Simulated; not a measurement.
**Run report: CH6Si, single-point calculation**

The run: single-point calculation of CH6Si. Method and program: RKS PBE-D4/def2-TZVPPD.

The geometry comes from this level: PBE0-D4/def2-TZVP.

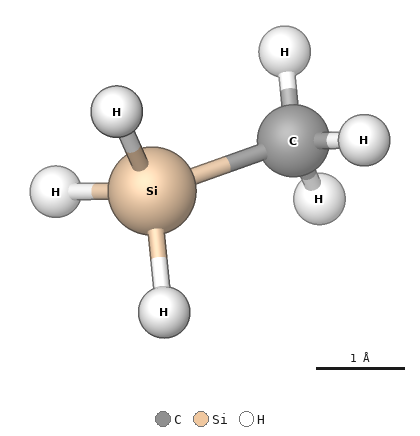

*The structure as given in the input (ball-and-stick view, seen at a tilt).*

Bond lengths as drawn: C–H 1.09 Å, C–Si 1.87 Å and H–Si 1.49 Å.

### The input
```yaml
crystal:
  periodic: [false, false, false]
  atoms:
    - {symbol: C, position_ang: [-0.051564, -0.021912, -0.037733]}
    - {symbol: Si, position_ang: [0.270100, 0.213792, 1.790064]}
    - {symbol: H, position_ang: [0.136051, -1.056241, -0.334225]}
    - {symbol: H, position_ang: [0.597283, 0.624870, -0.632347]}
    - {symbol: H, position_ang: [-1.088234, 0.218862, -0.283288]}
    - {symbol: H, position_ang: [-0.614860, -0.668463, 2.598080]}
    - {symbol: H, position_ang: [0.013690, 1.623391, 2.192185]}
    - {symbol: H, position_ang: [1.682888, -0.114786, 2.122490]}
basis:
  gaussian: {orbitals: "def2-TZVPPD.json"}
hamiltonian: {xc: pbe, dispersion: d4}
```

Command:
```bash
dft run in.yaml --threads 4 --pin off --events-out ev --progress --plain --max-ram 9574MiB
```

### What the program printed
```
Functional definition: PBE
  name "PBE"
  cite "Perdew, Burke & Ernzerhof, Phys. Rev. Lett. 77, 3865 (1996) doi:10.1103/PhysRevLett.77.3865"
  parent pbe
  parameter kappa = 0.804
  parameter beta = 0.06672455060314922
  exchange = pbe_x(kappa = kappa, mu = beta*pi^2/3)
  correlation = pbe_c(beta = beta)
833 factors; their error is unknown
mean field evaluation 1: about -8998.9667 eV, gradient 6.0e1 eV
mean field evaluation 2: about -8986.8926 eV, gradient 8.1e1 eV
mean field evaluation 4: about -9007.2175 eV, gradient 2.6e0 eV
mean field evaluation 8: about -9007.2354 eV, gradient 3.2e-2 eV
mean field evaluation 16: about -9007.2087 eV, gradient 8.0e-5 eV
mean field -9007.20873519 eV, -331.0088157130 hartree, gradient 8.0e-5 eV, S^2 0.000000; 0 other end points of the search recorded, 0 dependent functions left out
reference -9007.20877771 eV, -331.0088172753 hartree; 13, 13 occupied and 174, 174 virtual orbitals, 833 factors
Total energy: -9007.31063561 eV, -331.0125604841 hartree
```

### Summary

```tsv
quantity	value
outcome	converged
total energy	−9007.3106 eV
mean-field energy	−9007.2088 eV
dispersion energy	−0.1019 eV
SCF solution under orbital rotations	stable
hardware	4 threads of Arm Neoverse V1, 23 GiB of memory available, shared host
wall time	0.9 s (CPU time 3.1 s)
peak memory	0.49 GiB
```
